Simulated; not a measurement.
# BiSb: a single-point run

Wanted: a converged single-point run for BiSb, and a check of what comes out. The structure is shown as the input types it.

Computed with an electronic-structure code (density functional or hybrid calculation with the settings of its input, plane waves (as first typed), unless a step's input says otherwise).

1 further run of the same task is left out (it didn't finish).

## Step 1: The system as given

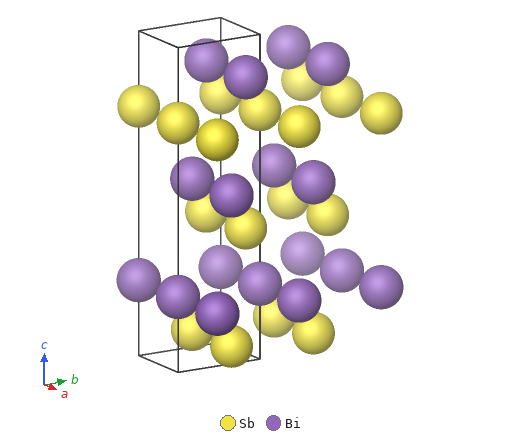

Start, viewed slightly off an axis; antimony yellow, bismuth purple. 2×2×1 cells are drawn. The cell drawn here is the conventional one.

As a file:

```cif
data_structure
_symmetry_space_group_name_H-M 'R3m:H'
_symmetry_Int_Tables_number 160
_cell_length_a 4.4360
_cell_length_b 4.4360
_cell_length_c 11.7629
_cell_angle_alpha 90.000
_cell_angle_beta 90.000
_cell_angle_gamma 120.000
_cell_volume 200.46
loop_
_atom_site_label
_atom_site_type_symbol
_atom_site_symmetry_multiplicity
_atom_site_Wyckoff_symbol
_atom_site_fract_x
_atom_site_fract_y
_atom_site_fract_z
_atom_site_occupancy
Sb1 Sb 3 a 0.66667 0.33333 0.10103 1
Bi1 Bi 3 a 0.00000 0.00000 0.23230 1
```

## Step 2: The run

Contents of input.yaml:

```yaml
crystal:
  lattice:
    - [2.2180169949, 1.2805727091, 3.9209772854]
    - [-2.2180169949, 1.2805727091, 3.9209772854]
    - [0.0, -2.5611454181, 3.9209772854]
  atoms:
    - { symbol: Sb, position: [0.767697285, 0.767697285, 0.767697285] }
    - { symbol: Bi, position: [0.232301365, 0.232301365, 0.232301365] }
kpoints:
  mp_grid: { grid: [6, 6, 6] }
hamiltonian:
  xc: pbe
scf:
  occupations: { method: fermi_dirac, width: 0.02 }
  n_extra_bands: 4
  max_iter: 52
output:
  forces: true
  stress: true
  eigenvalues: true
basis:
  ecutrho_ratio: 2
```

Command:

```sh
$ dft run input.yaml --threads 4 --pin off --max-ram 4608MiB --backend cpu --events-out ev --progress --plain --runs-dir out
```

Output:

```text
Warning: basis.ecutrho_ratio = 2 (ecutrho = 840 eV) is below the records' recommended 1680 eV
settings of this run that can trade accuracy for cost: basis.ecutrho_ratio < 4. Do not mix this run's numbers with those of runs without the same settings; the input reference describes each key
Warning: RAYON_NUM_THREADS=4 ignored (pool sized by the plan → 4); use --threads N
scf.n_extra_bands = 4 over 15 filled bands (N_el = 30.0): the run solves 19 bands
Engine: dft, aarch64-unknown-linux-gnu
Pseudopotentials: kind: paw
Pseudopotential: Sb, paw, valence charge 15, recommended cutoff 420 eV (normal), Sb.paw
Pseudopotential: Bi, paw, valence charge 15, recommended cutoff 420 eV (normal), Bi.paw
Functional definition: PBE
  parameter kappa = 0.804
  parameter beta = 0.06672455060314922
  exchange = pbe_x(kappa = kappa, mu = beta*pi^2/3)
  correlation = pbe_c(beta = beta)
Crystal: 2 atoms, lattice volume = 66.821 Å³
Basis set: ecut = 420 eV, 1309 PW (Γ), exchange–correlation on 60×60×60 points (8 copies of the dense FFT grid, shifted against one another)
Bands: 19, of which v1, the nominal top of the filled ones, is band 15 counted from 1 (14 counted from 0)
Symmetry: 6 space group operations
Space group: R3m (ITA 160), of the structure as read, at distance tolerance 4.1e-5 Å
k-points: 32 of 216 (time reversal used)
Non-local potential: Sb, projectors of the file, l = 0: 2, l = 1: 2, l = 2: 2, l = 3: 2
Non-local potential: Bi, projectors of the file, l = 0: 2, l = 1: 2, l = 2: 2, l = 3: 2
PAW form: soft (Blöchl's): semilocal exchange-correlation on the pseudo side does not see the compensation charge
PAW one-centre angular grid: Sb, 590 points (default); XC on 64 Gauss nodes
PAW one-centre angular grid: Bi, 590 points (default); XC on 64 Gauss nodes
Initial density: superposition of atomic densities (neutral atoms: chi_scale 0, normalization atom), corrected by the library's trained network
Initial wavefunctions: pseudopotential atomic-orbital guess
Functional: x = pbe(κ = 0.804, μ = 0.2195149727645171), c = pbe(β = 0.06672455060314922)
SCF iter   1: F=—  HF=-18881.067542 eV  |F-HF|=—  |Δ(HF+E_count)|=         —  Δρ=1.22e-3  dr2=1.21e-3  ethr=1.77e-3  ⟨swp⟩=6.7  Hψ=3249  notcnv=0
preconditioner: auto → none  [insulator: Δε(μ)=0.117 eV  Ē_g=8.716 eV  σ=0.020 eV  W_gap=0.89  n_scr=14 (ndim 8)  ℏωp=14.4 eV  f_vac=0.004  D(μ)=0.19/eV (n_scr^D=0)  ε∞_Penn≈3.7]
SCF iter   2: F=—  HF=-18881.065465 eV  |F-HF|=—  |Δ(HF+E_count)|=   2.08e-3  Δρ=6.27e-4  dr2=2.39e-4  ethr=4.02e-6  ⟨swp⟩=2.5  Hψ=1503  notcnv=0
SCF iter   3: F=—  HF=-18881.065495 eV  |F-HF|=—  |Δ(HF+E_count)|=   2.99e-5  Δρ=2.60e-4  dr2=3.54e-5  ethr=7.97e-7  ⟨swp⟩=2.1  Hψ=932  notcnv=0
SCF iter   4: F=—  HF=-18881.065533 eV  |F-HF|=—  |Δ(HF+E_count)|=   3.85e-5  Δρ=6.62e-5  dr2=2.07e-6  ethr=1.18e-7  ⟨swp⟩=3.0  Hψ=1094  notcnv=0
SCF iter   5: F=—  HF=-18881.065534 eV  |F-HF|=—  |Δ(HF+E_count)|=   4.39e-7  Δρ=2.04e-5  dr2=3.15e-7  ethr=6.89e-9  ⟨swp⟩=2.0  Hψ=1088  notcnv=0
SCF iter   6: F=-18881.065534 eV  HF=-18881.065534 eV  |F-HF|=7.35e-9  |Δ(HF+E_count)|=   7.36e-8  Δρ=3.91e-6  dr2=7.35e-9  ethr=3.33e-10  ⟨swp⟩=6.0  Hψ=3002  notcnv=0
SCF 1 converged in 6 iterations: F = -18881.065534 eV  dr2 = 7.35e-9
SCF converged after 6 iterations
Free energy (F): -18881.065534 eV
Harris-Foulkes:  -18881.065534 eV  (|F-HF|=7.35e-9)
Internal energy: -18881.065214 eV  (E = F + TS)
E sigma→0 (E₀):  -18881.065374 eV
Entropy (-TS):   -0.000320 eV (-0.160 meV/atom)
Fermi energy:    9.469568 eV
--- Per-component energies (eV) ---
  E_band       = -286.371544
  E_kinetic    = 509.106816
  E_local      = -3201.981526  (includes V_loc(G=0)·N_el)
  E_nonlocal   = 922.122051
  E_hartree    = 1252.666517
  E_xc         = -289.649716
  E_vxc        = -240.371584  (∫ρ·V_xc dr)
  E_paw        = -15238.529539  (= ΣΔE_a)
  E_vpaw       = -780.570858  (= ΣTr[D̂ρ^β])
  E_aug_tail   = -0.009661  (compensation charges beyond the density's cutoff)
  E_ewald      = -2834.790154
  E_smearing   = -0.000320  (= −TS)
  E_closure    = 0.000000  (closes the sum)
  Σ components = -18881.065534   (vs F -18881.065534, Δ=0.00e0)
--- Forces (eV/Å), atoms counted from 1 ---
  atom   1  Sb    -0.00000000    -0.00000000    -0.14864474
  atom   2  Bi     0.00000000     0.00000000     0.14863919
  max |Σ_I F_I| component: 5.55e-6 eV/Å
--- Stress (GPa, compression-positive) ---
        1.877136       0.000000       0.000000
        0.000000       1.877136      -0.000000
       -0.000000      -0.000000       1.521180
  P = ⅓ Tr σ = 1.7585 GPa (17.585 kbar)
--- Band table (eV; the first three rows and the last of 32) ---
  k-point 0: bands = ["-19.3826", "-19.3826", "-19.3628", "-19.3628", "-19.3526", "-13.3953", "-13.3953", "-13.3833", "-13.3822", "-13.3822", "-3.2865", "3.4229", "7.8179", "8.1465", "8.1465", "11.7546", "12.3637", "12.3637", "15.1187"]
  k-point 1: bands = ["-19.3822", "-19.3816", "-19.3626", "-19.3626", "-19.3520", "-13.3984", "-13.3948", "-13.3827", "-13.3820", "-13.3810", "-3.0222", "2.6839", "7.8771", "8.0859", "8.2554", "11.3357", "11.6978", "11.8148", "14.4360"]
  k-point 2: bands = ["-19.3815", "-19.3798", "-19.3622", "-19.3621", "-19.3510", "-13.4047", "-13.3960", "-13.3833", "-13.3794", "-13.3768", "-2.2844", "1.1724", "7.8681", "8.0075", "8.6917", "10.1652", "10.6339", "10.8968", "15.3103"]
  k-point 31: bands = ["-19.3819", "-19.3819", "-19.3609", "-19.3609", "-19.3517", "-13.4018", "-13.4018", "-13.3813", "-13.3782", "-13.3782", "-2.1663", "0.5751", "8.6505", "8.6505", "8.8048", "10.1329", "10.1329", "10.6153", "16.4110"]
settings of this run that can trade accuracy for cost: basis.ecutrho_ratio < 4. Do not mix this run's numbers with those of runs without the same settings; the input reference describes each key
```

It took 2.2 s on 4 threads of Arm Neoverse N1, shared host; peak memory 0.37 GiB.

## Step 3: Can this be trusted?

The run converged and reported no error, with warnings (cutoff below recommended). Its log warns: «basis.ecutrho_ratio = 2 (ecutrho = 840 eV) is below the records' recommended 1680 eV»

In the input, basis.ecutrho_ratio is 2. The density cutoff must be at least four times the energy cutoff of the waves.

The test: delete basis.ecutrho_ratio (the default then holds).

## Step 4: Second run, to compare

Besides the cure, the input differs in scf.max_iter.

Edit input.yaml of step 2 so:

```diff
@@ -15,3 +15,2 @@
   n_extra_bands: 4
-  max_iter: 52
 output:
@@ -20,3 +19 @@
   eigenvalues: true
-basis:
-  ecutrho_ratio: 2
```

Command:

```sh
$ dft run input.yaml --threads 4 --pin off --max-ram 4608MiB --backend cpu --events-out ev --progress --plain --runs-dir out
```

From the output:

```text
[...]
Basis set: ecut = 420 eV, 1309 PW (Γ), exchange–correlation on 64×64×64 points (8 copies of the dense FFT grid, shifted against one another)
[...]
k-points: 32 of 216 (time reversal used)
[...]
SCF iter   1: F=—  HF=-18881.066692 eV  |F-HF|=—  |Δ(HF+E_count)|=         —  Δρ=1.22e-3  dr2=1.21e-3  ethr=1.77e-3  ⟨swp⟩=6.7  Hψ=3249  notcnv=0
preconditioner: auto → none  [insulator: Δε(μ)=0.117 eV  Ē_g=8.716 eV  σ=0.020 eV  W_gap=0.89  n_scr=14 (ndim 8)  ℏωp=14.4 eV  f_vac=0.004  D(μ)=0.19/eV (n_scr^D=0)  ε∞_Penn≈3.7]
SCF iter   2: F=—  HF=-18881.064597 eV  |F-HF|=—  |Δ(HF+E_count)|=   2.09e-3  Δρ=6.30e-4  dr2=2.41e-4  ethr=4.04e-6  ⟨swp⟩=2.5  Hψ=1503  notcnv=0
[...]
SCF iter   5: F=—  HF=-18881.064689 eV  |F-HF|=—  |Δ(HF+E_count)|=   4.53e-7  Δρ=2.04e-5  dr2=3.16e-7  ethr=6.92e-9  ⟨swp⟩=2.0  Hψ=1088  notcnv=0
SCF iter   6: F=-18881.064689 eV  HF=-18881.064689 eV  |F-HF|=7.37e-9  |Δ(HF+E_count)|=   7.65e-8  Δρ=3.95e-6  dr2=7.56e-9  ethr=3.33e-10  ⟨swp⟩=6.0  Hψ=3005  notcnv=0
[...]
SCF converged after 6 iterations
Free energy (F): -18881.064689 eV
[...]
E sigma→0 (E₀):  -18881.064529 eV
[...]
Fermi energy:    9.469352 eV
[...]
  P = ⅓ Tr σ = 1.7478 GPa (17.478 kbar)
[...]
```

Wall time 2.2 s (4 threads of Arm Neoverse N1, shared host); peak memory 0.38 GiB.

| run | ending | energy change | pressure (GPa) | gap (eV) | force (eV/Å) | cycles | time |
| --- | --- | --- | --- | --- | --- | --- | --- |
| first try | converged | -0.4 meV/atom | 1.8 | 0.12 | 0.15 | 6 | 2.2 s |
| second try | converged | 0 | 1.7 | 0.12 | 0.15 | 6 | 2.2 s |

## Step 5: Results

```
                           quantity                    value
                          first try  converged, 6 SCF cycles
                 setting under test          ecutrho_ratio 2
                         second try  converged, 6 SCF cycles
energy (zero set by the potentials)           -18881.0647 eV
                           pressure                 1.75 GPa
                    gap on the mesh                  0.12 eV
                      largest force               0.149 eV/Å
```

**Reading.** Both runs end at the same energy: the doubtful setting did not spoil the result here. The largest force in the second run is 0.149 eV/Å, so the atoms are not at their relaxed places. The gap of the reference lacks spin-orbit coupling, though the cell holds Bi.
